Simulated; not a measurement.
# ZrS: a line through an energy map

Aim: follow the energy of ZrS (Fm-3m, No. 225; 2 atoms in the cell) along one coordinate, amplitude of mode 5 (240 cm⁻¹), with the other held at amplitude of mode 4 (240 cm⁻¹) = −0.144 Å.

The COD entry's cell or inner coordinates are ideal or old and differ from later refinements, so a difference from it is no clean test against experiment.

Computed with an electronic-structure code (DFT PBE, scalar-relativistic, plane waves, PAW, unless a step's input says otherwise).

1 further run of the same task is left out (set aside as unsound or not needed).

### Step 1. Starting point

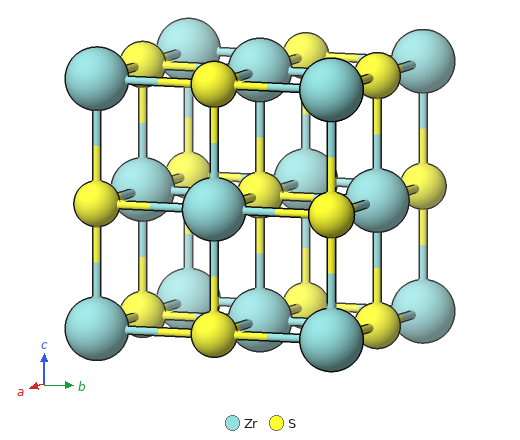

Start, viewed slightly off an axis; zirconium light teal, sulfur yellow. Atoms on the faces are drawn again on the opposite ones. The cell drawn here is the conventional one.

Coordinates:

```
Zr S
1.0
     0.00000    2.61426    2.61426
     2.61426    0.00000    2.61426
     2.61426    2.61426    0.00000
Zr S
1 1
Direct
  0.00000 0.00000 0.00000
  0.50000 0.50000 0.50000
```

It is the result of an earlier relaxation at this level (volume 17.87 Å³/atom; gap on the mesh: none (metal)).

### Step 2. The scan

The energy is mapped over two normal modes frozen in (zone-centre modes of the cell shown).

- amplitude of mode 4 (240 cm⁻¹), largest displacement: 11 values from −0.180 to 0.180 Å
- amplitude of mode 5 (240 cm⁻¹), largest displacement: 11 values from −0.180 to 0.180 Å

Nothing else is relaxed (the cell and all other modes fixed). Energies count from the relaxed high-symmetry cell. Points are written as (first, second).

The modes come from a phonon run on the reference cell, made beforehand.

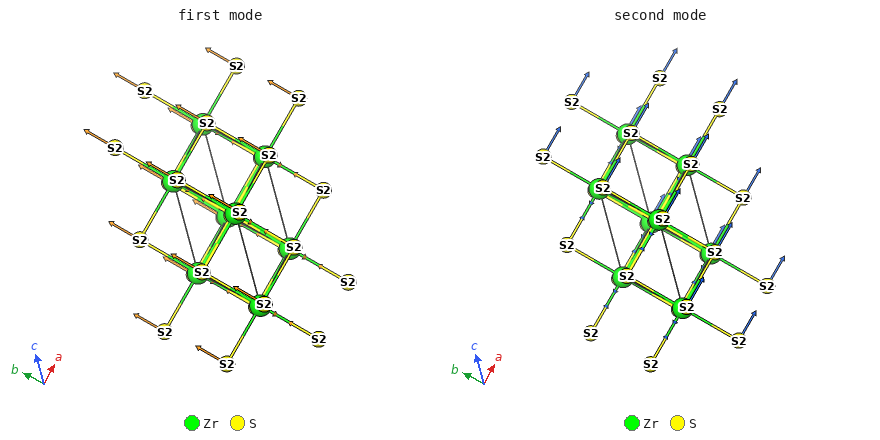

The reference structure; its two panels give the patterns of the first and the second mode as arrows.

The patterns, per unit of each coordinate (Å):

```csv
atom,x1,y1,z1,x2,y2,z2
Zr1,-0.351,0.000,0.000,0.000,-0.351,0.000
S2,1.000,0.000,0.000,0.000,1.000,0.000
```

### Step 3. The run at (−0.144 Å, −0.144 Å)

The input, input.yaml:

```yaml
crystal:
  lattice:
    - [0.0, 2.6142601006, 2.6142601006]
    - [2.6142601006, 0.0, 2.6142601006]
    - [2.6142601006, 2.6142601006, 0.0]
  atoms:
    - { symbol: Zr, position: [0.0, 0.0, 0.0193585518] }
    - { symbol: S, position: [0.5, 0.5, 0.4449174931] }
basis:
  ecutwfc: 420
kpoints:
  mp_grid: { grid: [14, 14, 14] }
hamiltonian:
  xc: pbe
scf:
  occupations: { method: gaussian, width: 0.15 }
output:
  forces: true
  stress: true
  eigenvalues: true
```

Command:

```console
$ dft run input.yaml --threads 1 --pin off --max-ram 2048MiB --backend cpu --events-out ev --progress --plain --runs-dir out
```

Output:

```text
Warning: RAYON_NUM_THREADS=1 ignored (pool sized by the plan → 1); use --threads N
Engine: dft, x86_64-unknown-linux-gnu
Pseudopotentials: kind: paw
Pseudopotential: Zr, paw, valence charge 12, recommended cutoff 420 eV (normal), Zr.paw
Pseudopotential: S, paw, valence charge 6, recommended cutoff 420 eV (normal), S.paw
Functional definition: PBE
  parameter kappa = 0.804
  parameter beta = 0.06672455060314922
  exchange = pbe_x(kappa = kappa, mu = beta*pi^2/3)
  correlation = pbe_c(beta = beta)
Crystal: 2 atoms, lattice volume = 35.734 Å³
Basis set: ecut = 420 eV, 725 PW (Γ), exchange–correlation on 50×50×50 points (8 copies of the dense FFT grid, shifted against one another)
Bands: 13, of which v1, the nominal top of the filled ones, is band 9 counted from 1 (8 counted from 0)
Symmetry: 4 space group operations
Space group: Imm2 (ITA 44), of the structure as read, at distance tolerance 3.3e-5 Å
k-points: 428 of 2744 (time reversal used)
Non-local potential: Zr, projectors of the file, l = 0: 3, l = 1: 2, l = 2: 2, l = 3: 2
Non-local potential: S, projectors of the file, l = 0: 2, l = 1: 2, l = 2: 2
PAW form: soft (Blöchl's): semilocal exchange-correlation on the pseudo side does not see the compensation charge
PAW one-centre angular grid: Zr, 590 points (default); XC on 64 Gauss nodes
PAW one-centre angular grid: S, 110 points (default); XC on 64 Gauss nodes
Initial density: superposition of atomic densities (neutral atoms: chi_scale 0, normalization atom), corrected by the library's trained network
Initial wavefunctions: pseudopotential atomic-orbital guess
Functional: x = pbe(κ = 0.804, μ = 0.2195149727645171), c = pbe(β = 0.06672455060314922)
SCF iter   1: F=—  HF=-5088.478536 eV  |F-HF|=—  |Δ(HF+E_count)|=         —  Δρ=2.30e-3  dr2=1.10e-3  ethr=1.77e-3  ⟨swp⟩=5.7  Hψ=70557  notcnv=0
automatic band count: the SCF goes on with 17 bands, as 13 were too few: the levels above may hold too much charge
preconditioner: auto → Kerker (q_TF=auto, 2.434 Å⁻¹)  [metal: Δε(μ)=0.004 eV  Ē_g=11.583 eV  σ=0.150 eV  W_gap=0.01  n_scr=14 (ndim 8)  ℏωp=19.6 eV  f_vac=0.000  D(μ)=1.22/eV (n_scr^D=14)]
SCF iter   2: F=—  HF=-5088.476390 eV  |F-HF|=—  |Δ(HF+E_count)|=   2.15e-3  Δρ=1.37e-3  dr2=5.89e-4  ethr=6.13e-6  ⟨swp⟩=2.3  Hψ=13338  notcnv=0
SCF iter   3: F=—  HF=-5088.476462 eV  |F-HF|=—  |Δ(HF+E_count)|=   7.13e-5  Δρ=3.82e-4  dr2=3.04e-5  ethr=3.27e-6  ⟨swp⟩=2.7  Hψ=9226  notcnv=0
SCF iter   4: F=—  HF=-5088.476473 eV  |F-HF|=—  |Δ(HF+E_count)|=   1.12e-5  Δρ=1.56e-4  dr2=5.64e-6  ethr=1.69e-7  ⟨swp⟩=1.0  Hψ=6099  notcnv=0
SCF iter   5: F=—  HF=-5088.476473 eV  |F-HF|=—  |Δ(HF+E_count)|=   9.16e-9  Δρ=3.04e-5  dr2=2.55e-7  ethr=3.13e-8  ⟨swp⟩=2.0  Hψ=9791  notcnv=0
SCF iter   6: F=-5088.476473 eV  HF=-5088.476473 eV  |F-HF|=4.10e-10  |Δ(HF+E_count)|=   1.51e-8  Δρ=4.06e-6  dr2=5.26e-9  ethr=5.56e-10  ⟨swp⟩=7.0  Hψ=30248  notcnv=0
SCF 1 converged in 6 iterations: F = -5088.476473 eV  dr2 = 5.26e-9
SCF converged after 6 iterations
Free energy (F): -5088.476473 eV
Harris-Foulkes:  -5088.476473 eV  (|F-HF|=4.10e-10)
Internal energy: -5088.462686 eV  (E = F + TS)
E sigma→0 (E₀):  -5088.469580 eV
Entropy (-TS):   -0.013787 eV (-6.894 meV/atom)
Fermi energy:    14.688601 eV
--- Per-component energies (eV) ---
  E_band       = -69.012650
  E_kinetic    = 446.547798
  E_local      = -701.997371  (includes V_loc(G=0)·N_el)
  E_nonlocal   = 107.949472
  E_hartree    = 223.077655
  E_xc         = -261.545311
  E_vxc        = -282.248019  (∫ρ·V_xc dr)
  E_paw        = -3554.543207  (= ΣΔE_a)
  E_vpaw       = -85.420000  (= ΣTr[D̂ρ^β])
  E_aug_tail   = 0.000026  (compensation charges beyond the density's cutoff)
  E_ewald      = -1347.951748
  E_smearing   = -0.013787  (= −TS)
  E_closure    = -0.000000  (closes the sum)
  Σ components = -5088.476473   (vs F -5088.476473, Δ=0.00e0)
--- Forces (eV/Å), atoms counted from 1 ---
  atom   1  Zr    -1.23762455    -1.23762455     0.00000000
  atom   2  S      1.23763820     1.23763820     0.00000000
  max |Σ_I F_I| component: 1.36e-5 eV/Å
--- Stress (GPa, compression-positive) ---
        7.426428      -1.958240      -0.000000
       -1.958240       7.426428       0.000000
       -0.000000       0.000000      -1.124095
  P = ⅓ Tr σ = 4.5763 GPa (45.763 kbar)
--- Band table (eV; the first three rows and the last of 428) ---
  k-point 0: bands = ["-35.1032", "-13.1129", "-13.1019", "-13.0757", "-1.0985", "10.6589", "10.7199", "10.7746", "13.3972", "13.8498", "14.1437", "14.6184", "14.8947", "16.6499", "21.5761", "26.9305", "27.1577"]
  k-point 1: bands = ["-35.1019", "-13.1173", "-13.1146", "-13.0807", "-1.0339", "10.2915", "10.5489", "10.7286", "13.4885", "13.8524", "14.0192", "15.0714", "15.1743", "16.9835", "21.7845", "26.5225", "26.8942"]
  k-point 2: bands = ["-35.0980", "-13.1668", "-13.1192", "-13.0878", "-0.8489", "9.6127", "10.1490", "10.3632", "13.7555", "13.8987", "14.1271", "15.8937", "15.8976", "17.7976", "22.2731", "25.6067", "26.1110"]
  k-point 427: bands = ["-35.0666", "-13.3619", "-13.2272", "-13.2202", "-0.2309", "8.4990", "9.5231", "10.1341", "12.3405", "15.6058", "17.2009", "17.2083", "17.6659", "17.9854", "23.4001", "25.6902", "25.9173"]
```

Wall time 23 s (1 thread of AMD EPYC 7R43 (Zen 3), shared host); peak memory 0.62 GiB.

Energy on the map's scale: 213 meV.

### Step 4. The run at (−0.144 Å, −0.108 Å)

input.yaml, as its differences from that of step 3:

```diff
@@ -6,4 +6,4 @@
   atoms:
-    - { symbol: Zr, position: [0.0, 0.0, 0.0193585518] }
-    - { symbol: S, position: [0.5, 0.5, 0.4449174931] }
+    - { symbol: Zr, position: [-0.002419819, 0.002419819, 0.0169387328] }
+    - { symbol: S, position: [0.5068853134, 0.4931146866, 0.4518028065] }
 basis:
```

Command:

```console
$ dft run input.yaml --threads 1 --pin off --max-ram 2048MiB --backend cpu --events-out ev --progress --plain --runs-dir out
```

Output:

```text
Warning: RAYON_NUM_THREADS=1 ignored (pool sized by the plan → 1); use --threads N
[... 9 set-up lines as earlier in the session ...]
Crystal: 2 atoms, lattice volume = 35.734 Å³
Basis set: ecut = 420 eV, 725 PW (Γ), exchange–correlation on 50×50×50 points (8 copies of the dense FFT grid, shifted against one another)
Bands: 13, of which v1, the nominal top of the filled ones, is band 9 counted from 1 (8 counted from 0)
Symmetry: 2 space group operations
Space group: Cm (ITA 8), of the structure as read, at distance tolerance 3.3e-5 Å
k-points: 744 of 2744 (time reversal used)
[... 8 set-up lines as earlier in the session ...]
SCF iter   1: F=—  HF=-5088.528557 eV  |F-HF|=—  |Δ(HF+E_count)|=         —  Δρ=2.23e-3  dr2=1.06e-3  ethr=1.77e-3  ⟨swp⟩=5.6  Hψ=122476  notcnv=0
automatic band count: the SCF goes on with 17 bands, as 13 were too few: the levels above may hold too much charge
preconditioner: auto → Kerker (q_TF=auto, 2.434 Å⁻¹)  [metal: Δε(μ)=0.000 eV  Ē_g=11.575 eV  σ=0.150 eV  W_gap=0.00  n_scr=14 (ndim 8)  ℏωp=19.6 eV  f_vac=0.000  D(μ)=1.29/eV (n_scr^D=14)]
SCF iter   2: F=—  HF=-5088.526345 eV  |F-HF|=—  |Δ(HF+E_count)|=   2.21e-3  Δρ=1.36e-3  dr2=6.19e-4  ethr=5.89e-6  ⟨swp⟩=2.3  Hψ=23207  notcnv=0
SCF iter   3: F=—  HF=-5088.526385 eV  |F-HF|=—  |Δ(HF+E_count)|=   4.03e-5  Δρ=4.03e-4  dr2=3.80e-5  ethr=3.44e-6  ⟨swp⟩=2.3  Hψ=14733  notcnv=0
SCF iter   4: F=—  HF=-5088.526407 eV  |F-HF|=—  |Δ(HF+E_count)|=   2.14e-5  Δρ=1.43e-4  dr2=4.70e-6  ethr=2.11e-7  ⟨swp⟩=2.0  Hψ=13940  notcnv=0
SCF iter   5: F=—  HF=-5088.526407 eV  |F-HF|=—  |Δ(HF+E_count)|=   2.18e-7  Δρ=3.39e-5  dr2=3.20e-7  ethr=2.61e-8  ⟨swp⟩=1.3  Hψ=12308  notcnv=0
SCF iter   6: F=-5088.526407 eV  HF=-5088.526407 eV  |F-HF|=1.81e-9  |Δ(HF+E_count)|=   1.47e-8  Δρ=5.29e-6  dr2=8.75e-9  ethr=5.56e-10  ⟨swp⟩=7.0  Hψ=53225  notcnv=0
SCF 1 converged in 6 iterations: F = -5088.526407 eV  dr2 = 8.75e-9
SCF converged after 6 iterations
Free energy (F): -5088.526407 eV
Harris-Foulkes:  -5088.526407 eV  (|F-HF|=1.81e-9)
Internal energy: -5088.511821 eV  (E = F + TS)
E sigma→0 (E₀):  -5088.519114 eV
Entropy (-TS):   -0.014586 eV (-7.293 meV/atom)
Fermi energy:    14.721995 eV
--- Per-component energies (eV) ---
  E_band       = -69.025972
  E_kinetic    = 446.220564
  E_local      = -699.834138  (includes V_loc(G=0)·N_el)
  E_nonlocal   = 107.905188
  E_hartree    = 222.103909
  E_xc         = -261.457880
  E_vxc        = -282.134051  (∫ρ·V_xc dr)
  E_paw        = -3554.516885  (= ΣΔE_a)
  E_vpaw       = -85.390238  (= ΣTr[D̂ρ^β])
  E_aug_tail   = 0.000026  (compensation charges beyond the density's cutoff)
  E_ewald      = -1348.932605
  E_smearing   = -0.014586  (= −TS)
  E_closure    = -0.000000  (closes the sum)
  Σ components = -5088.526407   (vs F -5088.526407, Δ=0.00e0)
--- Forces (eV/Å), atoms counted from 1 ---
  atom   1  Zr    -1.22006474    -0.83053400     0.00000000
  atom   2  S      1.22006638     0.83053420     0.00000000
  max |Σ_I F_I| component: 1.64e-6 eV/Å
--- Stress (GPa, compression-positive) ---
        7.760483      -1.523456       0.000000
       -1.523456       3.877470       0.000000
        0.000000       0.000000      -0.853435
  P = ⅓ Tr σ = 3.5948 GPa (35.948 kbar)
--- Band table (eV; the first three rows and the last of 744) ---
  k-point 0: bands = ["-35.1162", "-13.1208", "-13.1038", "-13.0883", "-1.1002", "10.7662", "10.8187", "10.8573", "13.4144", "13.8048", "14.0053", "14.4663", "14.7669", "16.6757", "21.6674", "26.9448", "27.0867"]
  k-point 1: bands = ["-35.1149", "-13.1295", "-13.1126", "-13.0928", "-1.0352", "10.3803", "10.6360", "10.7961", "13.5054", "13.8061", "13.9238", "14.9035", "15.0774", "17.0006", "21.8777", "26.5278", "26.8241"]
  k-point 2: bands = ["-35.1110", "-13.1759", "-13.1213", "-13.0988", "-0.8491", "9.6781", "10.2134", "10.3945", "13.7682", "13.8808", "14.0703", "15.7245", "15.8405", "17.8020", "22.3722", "25.6130", "26.0662"]
  k-point 743: bands = ["-35.0797", "-13.3735", "-13.2371", "-13.2184", "-0.2354", "8.5036", "9.6378", "10.1773", "12.1722", "15.5456", "17.1978", "17.2121", "17.6961", "17.9929", "23.3800", "25.7140", "26.0084"]
```

Run time: 39 s. Hardware: 1 thread of AMD EPYC 7R43 (Zen 3), shared host; peak memory 0.82 GiB.

That is 163 meV from the zero.

### Step 5. A run with other settings

input.yaml, as its differences from that of step 4:

```diff
@@ -16,5 +16,8 @@
   occupations: { method: gaussian, width: 0.15 }
+  max_iter: 75
 output:
   forces: true
+  eigenvalues: true
   stress: true
-  eigenvalues: true
+magnetization:
+  spin_polarized: many
```

Command:

```console
$ dft run input.yaml --threads 1 --pin off --max-ram 2048MiB --backend cpu --events-out ev --progress --plain --runs-dir out
```

Output:

```text
Error: YAML parse error: error: line 23 column 19: invalid boolean (strict mode expects true/false)
  --> <input>:23:19
   |
21 |   stress: true
22 | magnetization:
23 |   spin_polarized: many
   |                   ^ invalid boolean (strict mode expects true/false)
```

Run time: 0.04 s. Hardware: 1 thread of AMD EPYC 7R43 (Zen 3), shared host; peak memory 0.03 GiB.

### Step 6. Why it ended so

The run ended at the input check. Its message: «line 23 column 19: invalid boolean (strict mode expects true/false)»

The suspect setting: magnetization.spin_polarized is many. The key wants another kind of value (number, word, list or true/false) than the one typed.

Fix: delete magnetization.spin_polarized (the default then holds).

### Step 7. Grid point (−0.144 Å, −0.072 Å)

input.yaml, as its differences from that of step 4:

```diff
@@ -6,4 +6,4 @@
   atoms:
-    - { symbol: Zr, position: [-0.002419819, 0.002419819, 0.0169387328] }
-    - { symbol: S, position: [0.5068853134, 0.4931146866, 0.4518028065] }
+    - { symbol: Zr, position: [-0.004839638, 0.004839638, 0.0145189139] }
+    - { symbol: S, position: [0.5137706267, 0.4862293733, 0.4586881198] }
 basis:
```

Command:

```console
$ dft run input.yaml --threads 1 --pin off --max-ram 2048MiB --backend cpu --events-out ev --progress --plain --runs-dir out
```

Output:

```text
Warning: RAYON_NUM_THREADS=1 ignored (pool sized by the plan → 1); use --threads N
[... 9 set-up lines as earlier in the session ...]
Crystal: 2 atoms, lattice volume = 35.734 Å³
Basis set: ecut = 420 eV, 725 PW (Γ), exchange–correlation on 50×50×50 points (8 copies of the dense FFT grid, shifted against one another)
Bands: 13, of which v1, the nominal top of the filled ones, is band 9 counted from 1 (8 counted from 0)
[... 2 set-up lines as earlier in the session ...]
k-points: 744 of 2744 (time reversal used)
[... 8 set-up lines as earlier in the session ...]
SCF iter   1: F=—  HF=-5088.560691 eV  |F-HF|=—  |Δ(HF+E_count)|=         —  Δρ=2.17e-3  dr2=1.02e-3  ethr=1.77e-3  ⟨swp⟩=5.6  Hψ=122030  notcnv=0
automatic band count: the SCF goes on with 17 bands, as 13 were too few: the levels above may hold too much charge
preconditioner: auto → Kerker (q_TF=auto, 2.434 Å⁻¹)  [metal: Δε(μ)=0.001 eV  Ē_g=11.571 eV  σ=0.150 eV  W_gap=0.01  n_scr=14 (ndim 8)  ℏωp=19.6 eV  f_vac=0.000  D(μ)=1.38/eV (n_scr^D=14)]
SCF iter   2: F=—  HF=-5088.558505 eV  |F-HF|=—  |Δ(HF+E_count)|=   2.19e-3  Δρ=1.34e-3  dr2=6.07e-4  ethr=5.65e-6  ⟨swp⟩=2.3  Hψ=23249  notcnv=0
SCF iter   3: F=—  HF=-5088.558538 eV  |F-HF|=—  |Δ(HF+E_count)|=   3.34e-5  Δρ=3.96e-4  dr2=3.80e-5  ethr=3.37e-6  ⟨swp⟩=2.4  Hψ=14981  notcnv=0
SCF iter   4: F=—  HF=-5088.558554 eV  |F-HF|=—  |Δ(HF+E_count)|=   1.53e-5  Δρ=1.39e-4  dr2=4.55e-6  ethr=2.11e-7  ⟨swp⟩=2.0  Hψ=13961  notcnv=0
SCF iter   5: F=—  HF=-5088.558554 eV  |F-HF|=—  |Δ(HF+E_count)|=   1.97e-7  Δρ=3.30e-5  dr2=3.01e-7  ethr=2.53e-8  ⟨swp⟩=1.5  Hψ=13609  notcnv=0
SCF iter   6: F=-5088.558554 eV  HF=-5088.558554 eV  |F-HF|=2.40e-9  |Δ(HF+E_count)|=   8.56e-9  Δρ=5.45e-6  dr2=9.38e-9  ethr=5.56e-10  ⟨swp⟩=7.0  Hψ=52824  notcnv=0
SCF 1 converged in 6 iterations: F = -5088.558554 eV  dr2 = 9.38e-9
SCF converged after 6 iterations
Free energy (F): -5088.558554 eV
Harris-Foulkes:  -5088.558554 eV  (|F-HF|=2.40e-9)
Internal energy: -5088.542943 eV  (E = F + TS)
E sigma→0 (E₀):  -5088.550748 eV
Entropy (-TS):   -0.015611 eV (-7.805 meV/atom)
Fermi energy:    14.743742 eV
--- Per-component energies (eV) ---
  E_band       = -69.035708
  E_kinetic    = 445.993305
  E_local      = -698.305499  (includes V_loc(G=0)·N_el)
  E_nonlocal   = 107.874541
  E_hartree    = 221.413002
  E_xc         = -261.395834
  E_vxc        = -282.053155  (∫ρ·V_xc dr)
  E_paw        = -3554.498744  (= ΣΔE_a)
  E_vpaw       = -85.369584  (= ΣTr[D̂ρ^β])
  E_aug_tail   = 0.000027  (compensation charges beyond the density's cutoff)
  E_ewald      = -1349.623741
  E_smearing   = -0.015611  (= −TS)
  E_closure    = -0.000000  (closes the sum)
  Σ components = -5088.558554   (vs F -5088.558554, Δ=0.00e0)
--- Forces (eV/Å), atoms counted from 1 ---
  atom   1  Zr    -1.21957569    -0.50242482     0.00000000
  atom   2  S      1.21957447     0.50242264     0.00000000
  max |Σ_I F_I| component: 2.18e-6 eV/Å
--- Stress (GPa, compression-positive) ---
        8.023724      -1.050162       0.000000
       -1.050162       1.390317       0.000000
        0.000000       0.000000      -0.673087
  P = ⅓ Tr σ = 2.9137 GPa (29.137 kbar)
--- Band table (eV; the first three rows and the last of 744) ---
  k-point 0: bands = ["-35.1257", "-13.1302", "-13.1030", "-13.0967", "-1.1011", "10.8451", "10.8988", "10.9192", "13.4416", "13.7791", "13.8893", "14.3156", "14.6977", "16.6952", "21.7349", "26.9549", "27.0194"]
  k-point 1: bands = ["-35.1243", "-13.1397", "-13.1120", "-13.1002", "-1.0358", "10.4395", "10.7095", "10.8510", "13.5216", "13.7574", "13.8591", "14.7506", "15.0344", "17.0134", "21.9474", "26.5219", "26.7570"]
  k-point 2: bands = ["-35.1205", "-13.1843", "-13.1237", "-13.1052", "-0.8487", "9.7196", "10.2718", "10.4223", "13.7600", "13.8737", "14.0220", "15.6007", "15.8094", "17.8042", "22.4503", "25.6000", "26.0030"]
  k-point 743: bands = ["-35.0893", "-13.3812", "-13.2471", "-13.2156", "-0.2382", "8.5073", "9.7210", "10.2210", "12.0381", "15.5010", "17.1931", "17.2162", "17.7059", "18.0122", "23.3652", "25.7263", "26.0608"]
```

It took 38 s on 1 thread of AMD EPYC 7R43 (Zen 3), shared host; peak memory 0.82 GiB.

On the map this point reads 131 meV.

(Continued in part 2 of 2.)
